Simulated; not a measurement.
# C₂H₇NSi: inputs that go wrong

Aim: try 3 inputs for C₂H₇NSi as typed, read how each ends, and find what has to change.

Computed with an electronic-structure code, Gaussian basis. Level: the settings change from run to run.

## 1. The geometry

The structure was relaxed beforehand with PBE0-D4 in a triple-zeta def2 set.

SMILES `N=CC[SiH3]`, 11 atoms, charge 0, spin multiplicity 1.

Atoms are counted from 1 here; the program's logs count them from 0.

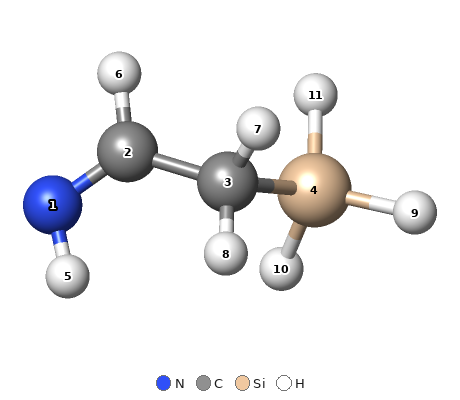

The geometry (nitrogen blue, carbon grey, silicon light orange, hydrogen white); atoms are numbered from 1 in the order of the file.

## 2. Attempt 1

Contents of in.yaml:

```yaml
crystal:
  periodic: [false, false, false]
  atoms:
    - {symbol: N, position_ang: [-1.637103, 1.511046, 0.466091]}
    - {symbol: C, position_ang: [-0.594671, 0.890549, 0.822096]}
    - {symbol: C, position_ang: [-0.197841, -0.508304, 0.490798]}
    - {symbol: Si, position_ang: [1.100305, -0.546029, -0.883762]}
    - {symbol: H, position_ang: [-2.246129, 0.909475, -0.093403]}
    - {symbol: H, position_ang: [0.128290, 1.450749, 1.424898]}
    - {symbol: H, position_ang: [0.241152, -0.998179, 1.366331]}
    - {symbol: H, position_ang: [-1.062611, -1.096049, 0.167873]}
    - {symbol: H, position_ang: [1.550841, -1.945186, -1.105508]}
    - {symbol: H, position_ang: [0.513973, -0.010805, -2.138816]}
    - {symbol: H, position_ang: [2.269094, 0.285834, -0.495998]}
basis:
  gaussian: {orbitals: x2c-TZVPPall, final_grid: {core_spheres: 1, valence_spheres: 1, degree: 5}}
magnetization: {spin_polarized: true, initial_magnetization: 2}
hamiltonian: {xc: {name: wB97M-V}}
```

On the command line:

```
> dft run in.yaml --threads 2 --pin off --events-out ev --progress --plain --max-ram 4352MiB
```

Standard output:

```text
Functional definition: wB97M-V
  name "wB97M-V"
  cite "Mardirossian & Head-Gordon, J. Chem. Phys. 144, 214110 (2016) doi:10.1063/1.4952647"
  cite "Becke, J. Chem. Phys. 107, 8554 (1997) doi:10.1063/1.475007"
  cite "Vydrov & Van Voorhis, J. Chem. Phys. 133, 244103 (2010) doi:10.1063/1.3521275"
  # Of w^i u^j: cxij and so on, Table III.
  parameter omega = 0.3/bohr
  parameter cx = 0.15
  parameter cx01 = 1.007
  parameter cx10 = 0.259
  parameter css00 = 0.443
  parameter css04 = -1.437
  parameter css10 = -4.535
  parameter css20 = -3.390
  parameter css43 = 4.278
  parameter cos00 = 1.000
  parameter cos10 = 1.358
  parameter cos20 = 2.924
  parameter cos21 = -8.812
  parameter cos60 = -1.390
  parameter cos61 = 9.142
  parameter b = 6.0
  parameter c = 0.01
  gx(w, u) = 1 - cx + cx01*u + cx10*w
  gss(w, u) = css00 + css04*u^4 + css10*w + css20*w^2 + css43*w^4*u^3
  gos(w, u) = cos00 + cos10*w + (cos20 + cos21*u)*w^2 + (cos60 + cos61*u)*w^6
  exchange = spin_sum(e_x_unif_sr(omega)*gx(b97_w, b97_u_x)) + cx*exact_x_sr(omega) + exact_x_lr(omega)
  correlation = spin_sum(e_c_pw_mod_same_spin*gss(b97_w, b97_u_same))
      + integral(e_c_pw_mod_opposite_spin*gos(b97_w_opposite, b97_u_opposite)) + vv10(b, c)
1230 factors; their error is unknown
307 factors; integrals over basis functions are off by at most 1.2e-5 eV
mean field evaluation 1: about -11561.9187 eV, gradient 3.3e1 eV
mean field evaluation 2: about -11563.1664 eV, gradient 3.0e1 eV
mean field evaluation 4: about -11567.4092 eV, gradient 2.7e0 eV
mean field evaluation 8: about -11539.3053 eV, gradient 7.8e1 eV
mean field evaluation 16: about -11544.0466 eV, gradient 9.7e-2 eV
mean field evaluation 32: about -11544.0408 eV, gradient 2.1e0 eV
mean field -11544.06392876 eV, -424.2365245344 hartree, gradient 1.2e-5 eV, S^2 2.008602; 2 other end points of the search recorded, 0 dependent functions left out
reference -11544.06412416 eV, -424.2365317152 hartree; 21, 19 occupied and 212, 214 virtual orbitals, 1230 factors
Total energy: -11544.06412416 eV, -424.2365317152 hartree
Relativity: scalar
```

Run time: 57 s. Hardware: 2 threads of Arm Neoverse V2, shared host; peak memory 0.98 GiB.

Diagnosis: It ended without an error, which proves nothing about the input. The integration grid is far too coarse. It also asks for charge 0 and multiplicity 3, another species or state than the molecule above. Its energy carries the error of the grid. Fix: drop final_grid and take the default grid, and set charge and spin to those of the species named.

## 3. Attempt 2

Contents of in.yaml:

```yaml
crystal:
  periodic: [false, false, false]
  atoms:
    - {symbol: N, position_ang: [-1.637103, 1.511046, 0.466091]}
    - {symbol: C, position_ang: [-0.594671, 0.890549, 0.822096]}
    - {symbol: C, position_ang: [-0.197841, -0.508304, 0.490798]}
    - {symbol: Si, position_ang: [1.100305, -0.546029, -0.883762]}
    - {symbol: H, position_ang: [-2.246129, 0.909475, -0.093403]}
    - {symbol: H, position_ang: [0.128290, 1.450749, 1.424898]}
    - {symbol: H, position_ang: [0.241152, -0.998179, 1.366331]}
    - {symbol: H, position_ang: [-1.062611, -1.096049, 0.167873]}
    - {symbol: H, position_ang: [1.550841, -1.945186, -1.105508]}
    - {symbol: H, position_ang: [0.513973, -0.010805, -2.138816]}
    - {symbol: H, position_ang: [2.269094, 0.285834, -0.495998]}
basis:
  gaussian: {orbitals: def2-TZVPD}
total_charge: -1
magnetization: {spin_polarized: true, initial_magnetization: 1}
hamiltonian: {xc: {name: HF}}
correlation: {method: mp2, frozen_orbitals: {N: 0}}
output: {forces: true}
```

Same command.

Standard output:

```text
Functional definition: HF
  name "HF"
  cite "Fock, Z. Phys. 61, 126 (1930) doi:10.1007/BF01340294"
  parent pbe
  exchange = exact_x
  correlation = 0
Error: "frozen_orbitals" has no count for C
```

Wall time 0.05 s (2 threads of Arm Neoverse V2, shared host).

Diagnosis: Refused before any calculation. Frozen orbitals are typed for one element alone, and the program wants a count for each. It also asks for charge -1 and multiplicity 2, another species or state than the molecule above. To mend it, leave frozen_orbitals out, or give every element a count that its core really has, and set charge and spin to those of the species named.

## 4. Attempt 3

Contents of in.yaml:

```yaml
crystal:
  periodic: [false, false, false]
  atoms:
    - {symbol: N, position_ang: [-1.637103, 1.511046, 0.466091]}
    - {symbol: C, position_ang: [-0.594671, 0.890549, 0.822096]}
    - {symbol: C, position_ang: [-0.197841, -0.508304, 0.490798]}
    - {symbol: Si, position_ang: [1.100305, -0.546029, -0.883762]}
    - {symbol: H, position_ang: [-2.246129, 0.909475, -0.093403]}
    - {symbol: H, position_ang: [0.128290, 1.450749, 1.424898]}
    - {symbol: H, position_ang: [0.241152, -0.998179, 1.366331]}
    - {symbol: H, position_ang: [-1.062611, -1.096049, 0.167873]}
    - {symbol: H, position_ang: [1.550841, -1.945186, -1.105508]}
    - {symbol: H, position_ang: [0.513973, -0.010805, -2.138816]}
    - {symbol: H, position_ang: [2.269094, 0.285834, -0.495998]}
basis:
  gaussian: {orbitals: x2c-TZVPPall, final_grid: {core_spheres: 1, valence_spheres: 1, degree: 1}}
magnetization: {spin_polarized: true, initial_magnetization: 2}
hamiltonian: {xc: {name: r2SCAN}}
output: {forces: true}
```

The command is unchanged.

Standard output:

```text
Functional definition: r2SCAN
  name "r2SCAN"
  cite "Furness, Kaplan, Ning, Perdew & Sun, J. Phys. Chem. Lett. 11, 8208 (2020) doi:10.1021/acs.jpclett.0c02405"
  cite "Furness, Kaplan, Ning, Perdew & Sun, J. Phys. Chem. Lett. 11, 9248 (2020) doi:10.1021/acs.jpclett.0c03077"
  parent r2scan
  parameter k0 = 0.174
  parameter k1 = 0.065
  parameter a1 = 4.9479
  exchange = r2scan_x(k0 = k0, k1 = k1, a1 = a1)
  correlation = r2scan_c
1230 factors; their error is unknown
mean field evaluation 1: about -11545.6101 eV, gradient 6.0e1 eV
mean field evaluation 2: about -11158.1036 eV, gradient 1.9e2 eV
mean field evaluation 4: about -11548.6532 eV, gradient 5.3e1 eV
mean field evaluation 8: about -11567.5431 eV, gradient 1.4e0 eV
mean field evaluation 16: about -11632.2099 eV, gradient 1.9e-1 eV
mean field evaluation 32: about -11855.9800 eV, gradient 3.1e1 eV
mean field evaluation 64: about -11526.1506 eV, gradient 2.5e2 eV
mean field evaluation 96: about -11884.8868 eV, gradient 2.1e-5 eV
mean field evaluation 128: about -11879.4984 eV, gradient 3.7e1 eV
mean field evaluation 160: about -11884.0105 eV, gradient 1.3e1 eV
mean field evaluation 192: about -11877.9299 eV, gradient 3.6e1 eV
mean field evaluation 224: about -11886.4707 eV, gradient 3.2e-4 eV
a density is far from that of the atoms, so the factors are made again for it
2161 factors; integrals over basis functions are off by at most 1.5e-4 eV
mean field evaluation 256: about -11867.7745 eV, gradient 1.2e1 eV
mean field evaluation 288: about -11564.0792 eV, gradient 6.7e0 eV
mean field evaluation 320: about -11881.6702 eV, gradient 1.9e0 eV
Error: SIGTERM received: run cancelled behind 323 evaluations of the mean field
```

Run time: 91 s. Hardware: 2 threads of Arm Neoverse V2, shared host.

What is wrong: The clock ran out, after 323 evaluations of the mean field. It gives no final result. The suspect setting: basis.gaussian.final_grid.core_spheres is 1; basis.gaussian.final_grid.valence_spheres is 1; basis.gaussian.final_grid.degree is 1. Too few grid points: energies shift and lose rotational invariance. The cure: restore the default grid. The input also asks for charge 0 and multiplicity 3, not those of the species named; set them back first.

## 5. How the tries ended

| attempt | level | ended | cause | time |
| --- | --- | --- | --- | --- |
| 1 | wB97M-V/x2c-TZVPPall | converged | the integration grid is far too coarse | 57 s |
| 2 | MP2/def2-TZVPD | refused | frozen orbitals are typed for one element alone, and the program wants a count for each | 0.05 s |
| 3 | r2SCAN/x2c-TZVPPall | timeout | the time limit | 91 s |

1 converged, 1 refused, 1 timeout. A refusal costs next to no computing time. The dangerous case is the input that converges on a wrong geometry, charge, spin, basis or grid: often only a look at the input shows it.
